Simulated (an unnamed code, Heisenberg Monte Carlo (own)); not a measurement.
# From J_ij to an ordering temperature, by hand: Cr4InCuSe8

Given the computed couplings of Cr4InCuSe8, work out by hand what they imply, and check the program's own numbers.

Program: the unnamed code. Level of theory: PBE with U = 3.5 eV on Cr d and U = 6 eV on Cu d; plane-wave spin-polarised DFT, collinear, default PAW files, exchange couplings from one run's states. Results are calculated unless marked as measured.

### Step 1. The starting structure

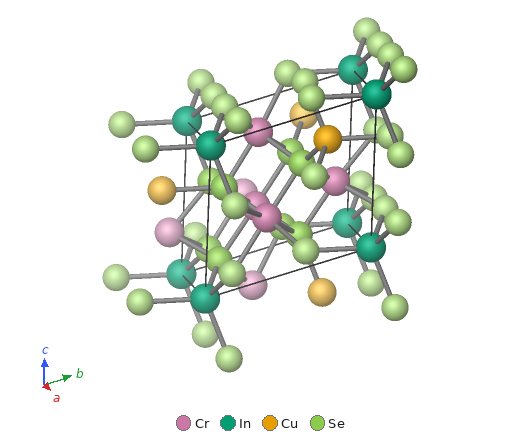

The cell as given, slightly off an axis (chromium pink, indium teal, copper orange, selenium green). Some periodic images of atoms are drawn too.

### Step 2. Given

input.yaml

```yaml
crystal:
  lattice:
    - [0.0, 5.31937748, 5.31937748]
    - [5.31937748, 0.0, 5.31937748]
    - [5.31937748, 5.31937748, 0.0]
  atoms:
    - { symbol: Cr, position: [0.86132746, 0.37955751, 0.37955751], spin: 3.2 }
    - { symbol: Cr, position: [0.37955751, 0.37955751, 0.86132746], spin: 3.2 }
    - { symbol: Cr, position: [0.37955751, 0.37955751, 0.37955751], spin: 3.2 }
    - { symbol: Cr, position: [0.37955751, 0.86132746, 0.37955751], spin: 3.2 }
    - { symbol: In, position: [0.0, 0.0, 0.0] }
    - { symbol: Cu, position: [0.75, 0.75, 0.75] }
    - { symbol: Se, position: [0.6169255, 0.1492235, 0.6169255] }
    - { symbol: Se, position: [0.13913383, 0.13913383, 0.13913383] }
    - { symbol: Se, position: [0.13913383, 0.13913383, 0.58259851] }
    - { symbol: Se, position: [0.13913383, 0.58259851, 0.13913383] }
    - { symbol: Se, position: [0.1492235, 0.6169255, 0.6169255] }
    - { symbol: Se, position: [0.6169255, 0.6169255, 0.6169255] }
    - { symbol: Se, position: [0.58259851, 0.13913383, 0.13913383] }
    - { symbol: Se, position: [0.6169255, 0.6169255, 0.1492235] }
magnetization:
  spin_polarized: true
kpoints:
  mp_grid: { grid: [4, 4, 4] }
  band_path:
    path:
      - [0.0, 0.0, 0.0]
      - [-0.5, -0.5, 0.0]
      - [-0.375, -0.375, 0.25]
      - [-0.375, 0.0, 0.375]
      - [0.0, 0.0, 0.0]
      - [0.0, 0.0, 0.5]
      - [-0.5, -0.25, 0.25]
    npoints: 11
hamiltonian:
  xc: pbe
  hubbard:
    sites:
      - { species: Cr, l: d, u_eff: 3.5, starting_ns: occupation_matrices }
      - { species: Cu, l: d, u_eff: 6.0, starting_ns: occupation_matrices }
scf:
  occupations: { method: fermi_dirac, width: 0.05 }
  lower_state_search: "off"
output:
  write_bands: true
  eigenstates:
    nscf_kmesh: { grid: [6, 6, 6] }
    top_band: c216
    exchange_couplings: { magnetic: [{ species: Cr }] }
checkpoint:
  read: ground.run
```

On the command line:

```console
$ dft run input.yaml --threads 4 --pin off --max-ram 15360MiB --backend cpu --events-out ev --progress --plain --runs-dir out
```

Numbers of over 12 decimals in the logs are rounded to 6 here.

What it wrote:

```text
[...]
k-point 0 ↑: bands = [... 104 lower, 7.1905, 7.5567, 7.5567, 7.5567, 7.8963, 7.8963, 7.8963, 9.4412, ... 26 higher]
  k-point 1 ↑: bands = [... 104 lower, 7.2450, 7.5316, 7.6232, 7.6232, 7.9799, 7.9799, 8.0441, 8.5338, ... 26 higher]
  k-point 2 ↑: bands = [... 104 lower, 7.1099, 7.5369, 7.6539, 7.6539, 8.0114, 8.1987, 8.4400, 8.4400, ... 26 higher]
  k-point 7 ↓: bands = [... 104 lower, 12.2106, 12.4765, 12.5580, 12.5863, 12.6093, 12.7081, 12.7456, 12.8436, ... 26 higher]
Occupation matrices written to <dir>
[key lines of the parts left out:]
SCF converged after 13 iterations
Magnetization: 12.0008 μB (114.0004 up, 101.9996 down)
Free energy (F): -69485.539537 eV
Fermi energy:    9.523814 eV
```

It took 41 min on 4 threads of Arm Neoverse V2, shared host; peak memory 7.4 GiB; 2.8 h of CPU time.

This run about the ferromagnetic state, at constrained moments, gave the couplings below. The convention is E = −Σ J_ij e_i·e_j over ordered pairs of unit vectors, so every pair counts twice and J > 0 favours parallel moments. The Cr atoms that carry the moments see the same couplings, so one of them stands for all; s is +1 for neighbours whose moment is parallel in this state and −1 for opposed ones.

```tsv
distance (Å)	neighbours z	s	J (meV)
3.62	3	+1	11.9
3.90	3	+1	4.87
6.52	12	+1	0.133
7.52	6	+1	-0.677
7.52	6	+1	-0.875
8.35	6	+1	-0.277
```

Shells beyond 8.35 Å are left out: from this cut on the running sum stays, over the next shells, within 2.5 % of the sum out to 11.3 Å, so closeness to the program's value is partly built in; the exercise shows the formula.

### Step 3. Mean-field temperature

In mean field each spin sees h = 2 J₀ m along its own direction, with J₀ = Σ z s J (the 2 comes from counting each pair twice). For classical unit spins m = coth x − 1/x with x = h/k_BT, which is x/3 for small x, so order sets in at k_BT = 2 J₀/3.

| distance (Å) | z × s × J | term (meV) | running J₀ (meV) | 2 J₀/3k_B (K) |
| --- | --- | --- | --- | --- |
| 3.62 | 3 × (+1) × (11.9) | 35.7 | 35.7 | 276 |
| 3.90 | 3 × (+1) × (4.87) | 14.6 | 50.3 | 389 |
| 6.52 | 12 × (+1) × (0.133) | 1.60 | 51.9 | 402 |
| 7.52 | 6 × (+1) × (-0.677) | -4.06 | 47.8 | 370 |
| 7.52 | 6 × (+1) × (-0.875) | -5.25 | 42.6 | 330 |
| 8.35 | 6 × (+1) × (-0.277) | -1.66 | 40.9 | 317 |

With k_B = 0.08617 meV/K: T = 2 × 40.93 / (3 × 0.08617) = 317 K. The program, summing all shells, gives 313 K.

### Step 4. Summary of results

| Quantity | Value |
| --- | --- |
| J₀ from the table | 40.9 meV |
| mean-field temperature by hand | 317 K |
| mean-field temperature of the program | 313 K |

In words: The table gives J₀ = 40.9 meV and a mean-field temperature of 317 K, 1.0 % from the program's value. Summed by distance, the neighbours at 3.62 Å support the order most, with 35.7 meV. The negative terms, 3 of 6, work against the order and lower J₀ by 11.0 meV together. Fluctuations lower the estimate: 31.8 K by Tyablikov, 78.3 K by Monte Carlo (own code), smoothed heat-capacity peak and 88.0 K by its susceptibility peak, against 313 K in mean field.

To bear in mind: This exercise is set only for crystals whose listed pairs give the program's mean-field value within 4 %, so that agreement is no test of the method. Temperatures are for classical spins of fixed length. The cell is a computed entry of a database, at its computed volume; whether it is the phase that this substance takes at low temperature was not checked, so the results belong to this structure alone. The program's own search for lower states was off in the run that this rests on.

[Logs and program files are shortened in this print: banners, set-up blocks, solver, clock and traceback lines can be left out without a mark of their own.]

[Logs are printed without paths, hosts, clocks, repeated set-up lines and the standing remarks that a program may print on its own settings, such as how far it seeks lower states.]

[Hosts, paths, dates, database ids (printed as entryN), source tags and the programs' standing remarks are cut or masked in the printed files.]

[Where a cell is said to come from a database of computed structures, the database is the Materials Project.]
